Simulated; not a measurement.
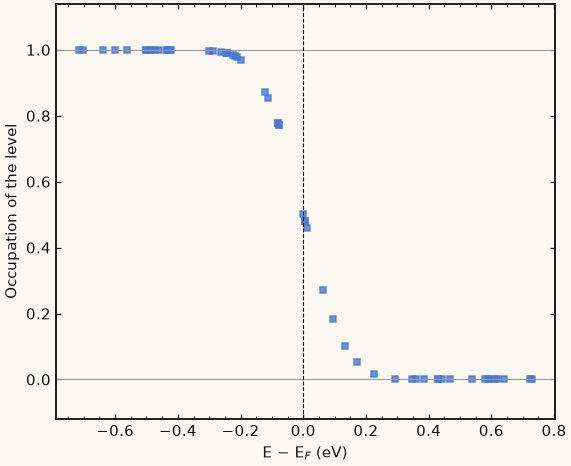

Occupations of the one-electron levels of the k mesh against their energy, from a run on ZrRh₃, space group Pm-3m (No. 221), 4 atoms in the cell, with the program.

Question: Name the smearing function and its width.

Answer: Gaussian smearing with a width of 0.15 eV. The occupations stay between 0 and 1 and die off fast, as an error function; the slope at the Fermi level is 1/(√π × width).

The run behind this (4 atoms in its input) took 2.6 s (wall time) on one thread of Arm Neoverse V2. The host was shared, so the time is rough. The program was a development build.
